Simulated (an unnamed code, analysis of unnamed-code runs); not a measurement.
# Where V_C (site 2) puts its levels in the gap of CaC2 (C2/m)

Wanted: the transition levels of a vacancy in CaC2 (C2/m), from a cell of 24 host atoms with 1 C taken out.

Main program and level: unnamed code; place-levels on PBEsol runs: charge-transition levels and formation energies with image-charge correction and potential alignment at the atomic sites.

In doubt: warnings of the run leave room for a lower electronic state (in some of the runs), so energies may not be the lowest and differences between runs may mislead.

## 1. The starting structure

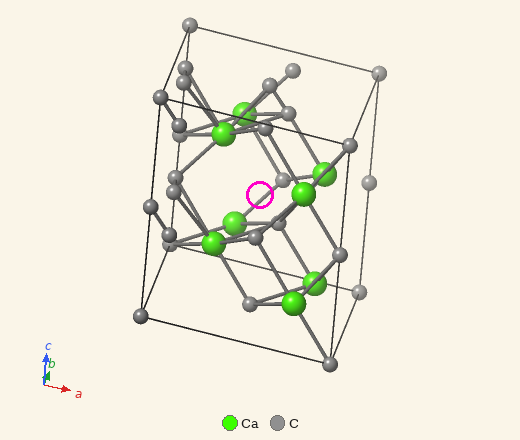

The cell as given, slightly off an axis (calcium green, carbon grey). A ring marks the centre wherever it is empty. Bonds to atoms that aren't drawn are left out. Some periodic images of atoms are drawn too.

The cell holds 23 atoms: 8 Ca and 15 C. Its edges and angles: a = 8.260 Å, b = 8.591 Å, c = 8.017 Å, α = 59.5°, β = 90.7°, γ = 56.8°. It derives from CaC2 (space group C2/m). Nearest the centre at fractional (0.196, 0.745, 0.304): C17 at 1.26 Å, Ca4 at 2.54 Å, Ca2 at 2.68 Å, Ca3 at 2.68 Å, Ca6 at 2.89 Å, Ca7 at 2.89 Å, C18 at 3.31 Å, C19 at 3.31 Å.

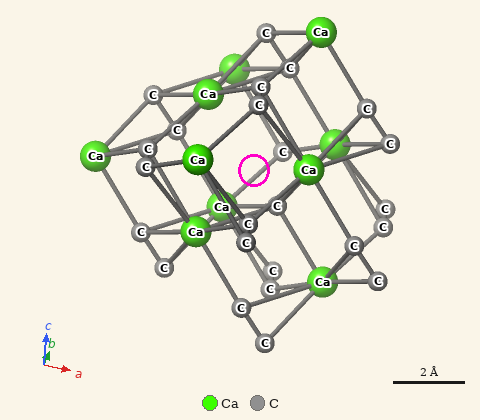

The atoms within 5 Å of the centre. A ring marks the centre wherever it is empty.

Known beforehand: the electronic dielectric constant, principal values (3.70, 4.21, 4.34), and the static one, principal values (8.41, 9.15, 10.14), from a response run on this crystal (DFPT, PBEsol) at that run's own cell.

The cell's shortest repeat is 7.6 Å.

## 2. What was run first

A transition level is the Fermi level at which two charge states cost the same, so each charge needs its own total energy, at its own relaxed structure.

Each atom starts 0.08 Å or so off its site in a random direction: a symmetric start keeps its symmetry, and would miss off-centre moves and Jahn–Teller distortions. Forces are taken at the zone centre alone. The cell holds 1 electron fewer than the neutral one, with a uniform background that keeps it neutral on the whole. The electron count is odd, so at least one spin is unpaired; this run locks the moment at 1 μB.

The sampling was tested on the host first: at the k-points planned (1x1x1 Gamma-centred) its energy lies 0.048 eV an atom from the dense-mesh value, so the final energies take a denser sampling.

One of the inputs; charge, spin and start change from state to state.

The input, qp1_M1.relax_smeared/input.yaml:

```yaml
crystal:
  lattice:
    - [-2.13491246, 3.77765578, 7.02812806]
    - [4.93589596, 0.0, 7.03119033]
    - [7.07080843, 3.77765578, 0.00306227]
  atoms:
    - { symbol: Ca, position: [0.47704726, 0.2763348, 0.02295274] }
    - { symbol: Ca, position: [0.47704726, 0.2763348, 0.52295274] }
    - { symbol: Ca, position: [0.97704726, 0.7763348, 0.02295274] }
    - { symbol: Ca, position: [0.97704726, 0.7763348, 0.52295274] }
    - { symbol: Ca, position: [0.02295274, 0.2236652, 0.47704726] }
    - { symbol: Ca, position: [0.02295274, 0.2236652, 0.97704726] }
    - { symbol: Ca, position: [0.52295274, 0.7236652, 0.47704726] }
    - { symbol: Ca, position: [0.52295274, 0.7236652, 0.97704726] }
    - { symbol: C, position: [0.24256438, 0.3228194, 0.25743562] }
    - { symbol: C, position: [0.24256438, 0.3228194, 0.75743562] }
    - { symbol: C, position: [0.74256438, 0.8228194, 0.25743562] }
    - { symbol: C, position: [0.74256438, 0.8228194, 0.75743562] }
    - { symbol: C, position: [0.25743562, 0.1771806, 0.24256438] }
    - { symbol: C, position: [0.25743562, 0.1771806, 0.74256438] }
    - { symbol: C, position: [0.75743562, 0.6771806, 0.24256438] }
    - { symbol: C, position: [0.75743562, 0.6771806, 0.74256438] }
    - { symbol: C, position: [0.30405385, 0.75492887, 0.19594615] }
    - { symbol: C, position: [0.30405385, 0.75492887, 0.69594615] }
    - { symbol: C, position: [0.80405385, 0.25492887, 0.19594615] }
    - { symbol: C, position: [0.80405385, 0.25492887, 0.69594615] }
    - { symbol: C, position: [0.19594615, 0.74507113, 0.30405385] }
    - { symbol: C, position: [0.19594615, 0.74507113, 0.80405385] }
    - { symbol: C, position: [0.69594615, 0.24507113, 0.30405385] }
    - { symbol: C, position: [0.69594615, 0.24507113, 0.80405385] }
  supercell: [1, 1, 1]
  defects: [{ vacancy: 20 }]
total_charge: 1
basis:
  ecutwfc: 420
  xc_grid: 2
hamiltonian:
  xc: pbesol
kpoints:
  mp_grid: { grid: [1, 1, 1] }
magnetization:
  spin_polarized: true
  initial_magnetization: 1
  spin_locking: { lock_magnetization: hard }
scf:
  occupations: { method: fermi_dirac, width: 0.01 }
  max_iter: 100
output:
  forces: true
  charged_corrections:
    epsilon: [[4.32, 0.0, -0.05], [0.0, 3.7, 0.0], [-0.05, 0.0, 4.23]]
    static_epsilon: [[8.89, 0.0, 0.78], [0.0, 9.15, 0.0], [0.78, 0.0, 9.66]]
relax:
  f_tol: 0.01
  max_steps: 80
  random_displacement: { amplitude: 0.08, seed: 7 }
checkpoint:
  write: "../qp1_M1.relax_smeared.run"
  compress: false
  write_wavefunctions: true
  write_every: 100000
```

On the command line:

```sh
> dft run input.yaml --threads 4 --pin off --max-ram 7536MiB --backend cpu --events-out ev --progress --plain --runs-dir out
```

Defect states can disperse in a cell of this size, so the energy is taken again at a 2×2×2 shifted mesh, on the relaxed structure.

The run of this state that the levels use, under PBEsol:

The input, qp1_M1.point/input.yaml:

```yaml
crystal:
  checkpoint: "../qp1_M1.relax_smeared.run"
  host: checkpoint
total_charge: 1
basis:
  ecutwfc: 420
  xc_grid: 2
hamiltonian:
  xc: pbesol
kpoints:
  mp_grid: { grid: [2, 2, 2], shift: [0.5, 0.5, 0.5] }
magnetization:
  spin_polarized: true
  initial_magnetization: 1
  spin_locking: { lock_magnetization: hard }
scf:
  occupations: { method: fermi_dirac, width: 0.01 }
  max_iter: 100
output:
  forces: true
  eigenvalues: true
  charged_corrections:
    epsilon: [[4.32, 0.0, -0.05], [0.0, 3.7, 0.0], [-0.05, 0.0, 4.23]]
    static_epsilon: [[8.89, 0.0, 0.78], [0.0, 9.15, 0.0], [0.78, 0.0, 9.66]]
    defect_position: [0.195946, 0.745071, 0.304054]
  eigenstates: { localisation: true }
  populations: true
  efg: {}
checkpoint:
  read: "../qp1_M1.relax_smeared.run"
  write: "../qp1_M1.point.run"
  compress: false
  write_wavefunctions: false
  write_every: 100000
```

Relaxations under PBEsol at the zone centre alone; times on 4 threads of Intel Xeon 6975P-C (Granite Rapids), shared host:

| charge | moment (μB) | occupations | outcome | steps | largest displacement against the far atoms (Å) | time |
| --- | --- | --- | --- | --- | --- | --- |
| +1 | 1 | fermi-dirac | converged | 6 | 0.21 | 24 s |
| 0 | 0 | fermi-dirac | converged | 9 | 0.20 | 7.4 s |
| 0 | 2 | fermi-dirac | converged | 6 | 0.20 | 8.4 s |

Single points under PBEsol at a 2×2×2 shifted mesh; times on 4 threads of Intel Xeon 6975P-C (Granite Rapids), shared host:

```
charge  moment (μB)  occupations    outcome  time
    +1            1  fermi-dirac  converged  17 s
     0            0  fermi-dirac  converged   4 s
     0            2  fermi-dirac  converged  11 s
```

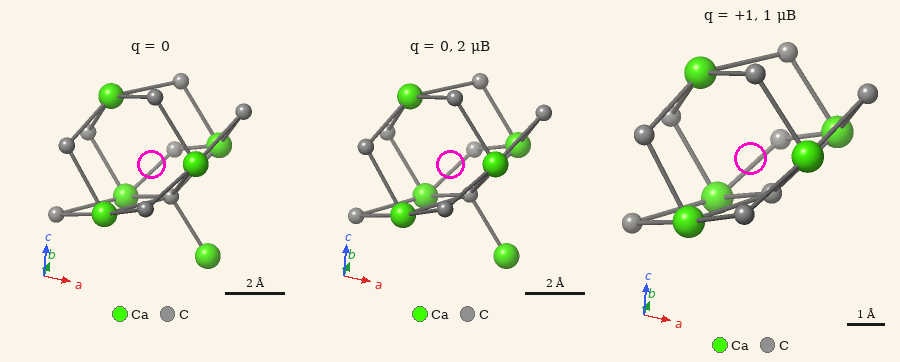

The structures near the centre after relaxation with PBEsol, by charge. A ring marks the centre wherever it is empty.

Distances (Å) from the ideal centre to the nearest atoms after relaxation with PBEsol:

```csv
charge,moment (μB),1.,2.,3.,4.,5.,6.
0,0,C 1.31,Ca 2.61,Ca 2.62,Ca 2.72,Ca 2.86,Ca 2.86
0,2,C 1.26,Ca 2.65,Ca 2.66,Ca 2.72,Ca 2.86,Ca 2.86
+1,1,C 1.13,Ca 2.70,Ca 2.71,Ca 2.72,Ca 2.93,Ca 2.94
```

## 3. Placing the levels, PBEsol

A charged cell interacts with its images and the background, and its potential has another zero than the host's. place-levels removes the first by a point-charge model, screened by the static dielectric constant since the ions have relaxed around the charge, and the second by comparing potentials at atoms far from the defect.

The host is a run of the defect-free crystal in the same cutoffs, grids and k-points, so that basis and sampling errors cancel in part in the differences. Its band edges come from a run of the primitive cell that searches the zone for them. The host is run in a cell of 12 atoms on a matching mesh. Chemical potentials are energies per atom of C (diamond), run with the same functional and cutoff. Carbon is taken as diamond, which semilocal functionals can put about 0.1 eV an atom over graphite.

The input, levels.point.yaml:

```yaml
host:
  run: host.point.run
  levels_from: { run: edges.point.run }
states: [qp1_M1.point.run, q0.point.run, q0_M2.point.run]
geometry_from:
  qp1_M1.point.run: qp1_M1.relax_smeared.run
  q0.point.run: q0.relax_smeared.run
  q0_M2.point.run: q0_M2.relax_smeared.run
  host.point.run: host.relax.run
chemical_potentials:
  C:
    energy: -246.667945
    dataset: <sha256 of the dataset>
epsilon:
  - [4.32, 0.0, -0.05]
  - [0.0, 3.7, 0.0]
  - [-0.05, 0.0, 4.23]
static_epsilon:
  - [8.89, 0.0, 0.78]
  - [0.0, 9.15, 0.0]
  - [0.78, 0.0, 9.66]
vertical:
  - { from: qp1_M1.point.run, to: qp1_M1.point_neutral.run }
```

On the command line:

```sh
> dft place-levels levels.point.yaml -- --threads 4 --pin off --max-ram 7536MiB
```

The log of the run:

```text
[... repeated set-up lines and file paths are left out, and long positions are rounded to six places ...]
(+1/0) 0.854 eV above the valence edge, 1.305 eV under the conduction edge
formation energy of charge +1: +2.225 eV with the Fermi level at the valence edge
formation energy of charge 0: +3.078 eV with the Fermi level at the valence edge
vertical +1 to 0: no energy, since no alignment is typed
  the change from vertical[0].from (qp1_M1.point.run) to vertical[0].to (qp1_M1.point_neutral.run): by its spins about the atoms it stands at 0.306 0.737 0.191, with an rms radius of about 1.6 Å (1.0 0.7 1.0 Å across the planes of the cell's vectors); [...]
  edges by pbesol of host.levels_from (edges.point.run), its mesh sampled to repeats of 29.38 Å (the valence edge +0.084 eV and the conduction edge -0.171 eV from those of the host's own run), gap 2.158 eV; the host is sampled to repeats of 16.03 Å
  the defect's cells are sampled to repeats of 16.03 Å, like sampling
  charge +1: -18050.7939 eV with its correction of +0.039 eV, at epsilon [[8.89, 0, 0.78], [0, 9.15, 0], [0.78, 0, 9.66]], aligned at sites: -0.2740 eV, mean over 12 atomic sites at or beyond 3.78 Å from the host's site at [0.1967, 0.7392, 0.3033] by the [...]
  charge 0: +0.000 eV for its dipole among its images, +0.157 omitted
  charge 0: states[1] (q0.point.run) stands 0.738 eV higher, with a moment of 0.00 μB against 2.00
  states[1] (q0.point.run): levels filled in part (TS 0.007 eV): its energy is of no whole electron's
  of states[0] (qp1_M1.point.run): its alignment with the host at atomic sites is doubtful: the mean over the far sites moves by +0.1586 eV from their farther parts to their nearer, more than 0.05 eV. [...]
  of states[2] (q0_M2.point.run): the far atoms show a dipole or second moment of the defect's charge, for which the correction takes or leaves out 0.157 eV: further moments aren't read, and the relaxed atoms' own pattern can pass for one, so compare a larger [...]
  of states[1] (q0.point.run): the far atoms show a dipole or second moment of the defect's charge, for which the correction takes or leaves out 0.197 eV: further moments aren't read, and the relaxed atoms' own pattern can pass for one, so compare a larger [...]
  of vertical[0].from (qp1_M1.point.run): its displacements don't fall off away from the defect: farther atoms stand 0.041 Å off the host's places. [...]
  vertical[0].to (qp1_M1.point_neutral.run): levels filled in part (TS 0.008 eV): its energy is of no whole electron's
  of vertical[0].to (qp1_M1.point_neutral.run): its displacements don't fall off away from the defect: farther atoms stand 0.041 Å off the host's places. [...]
```

It took 0.14 s on 4 threads of Intel Xeon 6975P-C (Granite Rapids), shared host.

Levels between the charges placed, in eV above the valence top:

|  | gap (eV) | (+1/0) |
| --- | --- | --- |
| PBEsol | 2.16 | 0.85 |

Corrections by state:

```
charge  moment (μB)  image terms and alignment (eV)  band filling (eV)                                ε used  over the lowest of its charge, as the program ranks them, band filling apart (eV)
    +1          1.0                           0.039                  -  principal values (8.41, 9.15, 10.14)                                                                              0.000
     0          2.0                           0.000                  -                                     -                                                                              0.000
     0          0.0                           0.000                  -                                     -                                                                              0.738
```

The charged structures listed were also run neutral, and place-levels reads from each pair, by the potential or the spins, how wide the charge is by which they differ; that can be the carrier of either run.

| charge | rms radius (Å) | spread where it is widest against the cell (Å) | wide from (Å) | reading |
| --- | --- | --- | --- | --- |
| +1 | 1.6 | 0.97 | 1.10 | narrow |

The neutral runs of these pairs need not share the spin of the lowest neutral state, and very wide values only mean spread over the cell.

From the program's caveats on the states, each cut to its opening words:

- charge +1 (1 μB): its alignment with the host at atomic sites is doubtful: the mean over the far sites moves by +0.1586 eV from their farther parts to their nearer, more than [...]
- charge +1 (1 μB): the host's ions (past the first shell or, of a walk that freed a part, those that it held) aren't shown at rest: they stand up to 0.131 Å off their sites, 3.36 [...]
- charge +1 (1 μB): its sublattices stand up to 0.0563 Å off the host's, which by the two runs' forces adds about -0.07 eV to its energy against the host's, and moves the band [...]
- charge +1 (1 μB): its displacements don't fall off away from the defect: farther atoms stand 0.041 Å off the host's places
- charge 0 (2 μB): the far atoms show a dipole or second moment of the defect's charge, for which the correction takes or leaves out 0.157 eV: further moments aren't read, and [...]
- charge 0 (2 μB): its sublattices stand up to 0.0736 Å off the host's, which by the two runs' forces adds about -0.05 eV to its energy against the host's, and moves the band [...]
- charge 0: the far atoms show a dipole or second moment of the defect's charge, for which the correction takes or leaves out 0.197 eV: further moments aren't read, and [...]
- charge 0: its sublattices stand up to 0.1072 Å off the host's, which by the two runs' forces adds about -0.07 eV to its energy against the host's, and moves the band [...]

Chemical potentials of the elements' reference phases, run alike. Formation energy by charge state (elemental references; gap 2.16 eV):

```
charge  at valence top (eV)  at conduction bottom (eV)  correction included (eV)
    +1                 2.22                       4.38                      0.04
     0                 3.08                       3.08                      0.00
```

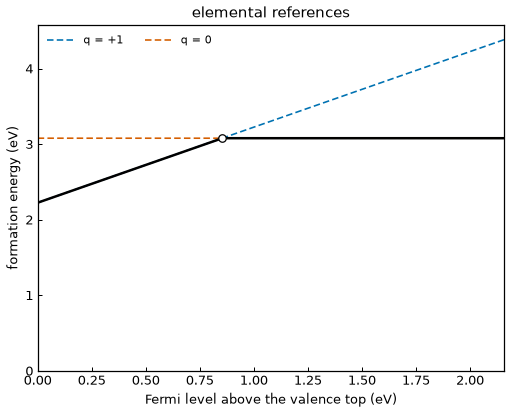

Formation energy against Fermi level; the thick line follows the lowest charge state and circles mark the transition levels.

## 4. Effect of the sampling

The relaxations' own energies give the levels at their sampling, for comparison.

The input, levels.relax_mesh.yaml:

```yaml
host:
  run: host.relax.run
  levels_from: { run: edges.relax.run }
states: [qp1_M1.relax_smeared.run, q0.relax_smeared.run, q0_M2.relax_smeared.run]
chemical_potentials:
  C:
    energy: -246.667945
    dataset: <sha256 of the dataset>
```

On the command line:

```sh
> dft place-levels levels.relax_mesh.yaml -- --threads 4 --pin off --max-ram 7536MiB
```

The log of the run:

```text
(+1/0) 0.785 eV above the valence edge, 1.373 eV under the conduction edge
formation energy of charge +1: +2.183 eV with the Fermi level at the valence edge
formation energy of charge 0: +2.968 eV with the Fermi level at the valence edge
  edges by pbesol of host.levels_from (edges.relax.run), its mesh sampled to repeats of 29.38 Å (the valence edge +0.247 eV and the conduction edge -0.010 eV from those of the host's own run), gap 2.158 eV; the host is sampled to repeats of 7.56 Å
[... the lines on each state left out ...]
```

Elapsed: 0.07 s, on 4 threads.

Levels between neighbouring charges, in eV above the valence top:

|  | gap (eV) | (+1/0) |
| --- | --- | --- |
| the zone centre alone | 2.16 | 0.78 |
| a 2×2×2 shifted mesh | 2.16 | 0.85 |

Going from the zone centre alone to a 2×2×2 shifted mesh moves the levels that carry no band-filling term by up to 0.07 eV and formation energies against the elements by up to 0.11 eV.

## 5. Summary of results

- gap of the host: 2.16 eV (PBEsol)
- level (plus 1/0): 0.85 eV above the valence top
- lowest of the charges placed, just above the valence top (0.02 eV): +1
- lowest of the charges placed, just below the conduction bottom (0.02 eV): 0
- lowest formation energy at mid-gap of the charges run, elemental references: 3.08 eV

**Reading.** Of the charges placed (0 and +1), the lowest changes at 0.85 eV (+1/0) above the valence top, in a gap of 2.16 eV. Charges above +1 and below 0 were not placed, so these runs say nothing of levels that involve them. States placed: +1 at 1 μB; 0 at 2 μB and 0 μB. Other spin states or structures, where not listed, weren't placed. Going from the zone centre alone to a 2×2×2 shifted mesh moves the levels that carry no band-filling term by up to 0.07 eV and formation energies against the elements by up to 0.11 eV. The program doubts the alignment of potentials for at least one state, a sign that the cell is small. Keep in mind: the images are only 7.6 Å apart; PBEsol makes the gap too small and tends to spread out bound carriers; force components of up to 0.62 eV/Å remain in a run at the final settings.

[Logs are printed without paths, hosts, clocks, repeated set-up lines and the standing remarks that a program may print on its own settings, such as how far it seeks lower states.]

[Hosts, paths, dates, database ids (printed as entryN), source tags and the programs' standing remarks are cut or masked in the printed files.]

[Where a table of states has a column of steps, it counts the stored structures, which are thinned; the runs took as many ionic steps or more.]

[A defect's name tells the site on which it was built; relaxed atoms can leave that site.]

[For some hosts the program warned that the k-mesh of the response run may be too coarse for force constants and the static dielectric constant; such warnings are not shown here.]
